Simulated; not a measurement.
# Heat capacity of CaSe from its phonons

CaSe (space group Fm3̄m, No. 225); a = 5.958 Å. The phonons behind the curve were computed with PBE by density-functional perturbation theory on 4 × 4 × 4 wavevectors (a plane-wave cutoff of 420 eV and 8 × 8 × 8 k-points), at the computed lattice constants.

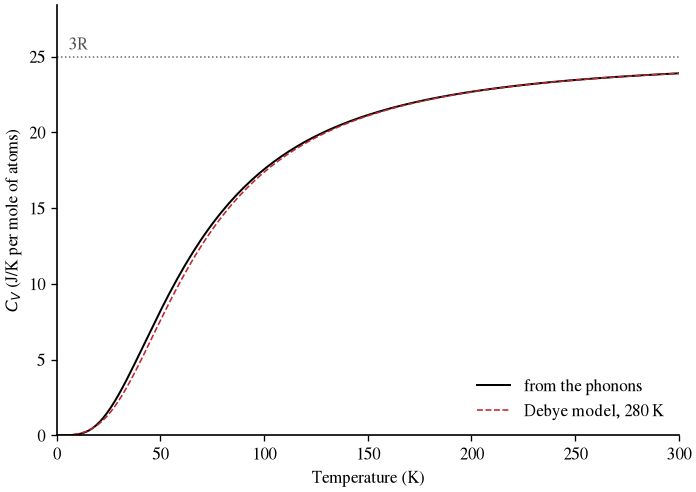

At 300 K the heat capacity is 23.9 J/K per mole of atoms, 96 % of the classical 3R = 24.9. Half of 3R is reached at 68 K and 90 % at 190 K. The highest phonon frequency is 253 cm⁻¹, which corresponds to 363 K: far below that temperature the stiffest modes are hardly excited. The dashed line is a Debye model with 280 K, taken from the second moment of the spectrum. It departs most near 45 K, where it is 0.6 J/K lower than the sum over the computed modes. All of this is harmonic, at constant volume.

Run time: 1.8 min on 4 threads of Arm Neoverse V1, shared host (DFPT phonons, PBE, CaSe, 2 atoms, k-mesh 8×8×8, cutoff 420 eV, q-mesh 4×4×4).
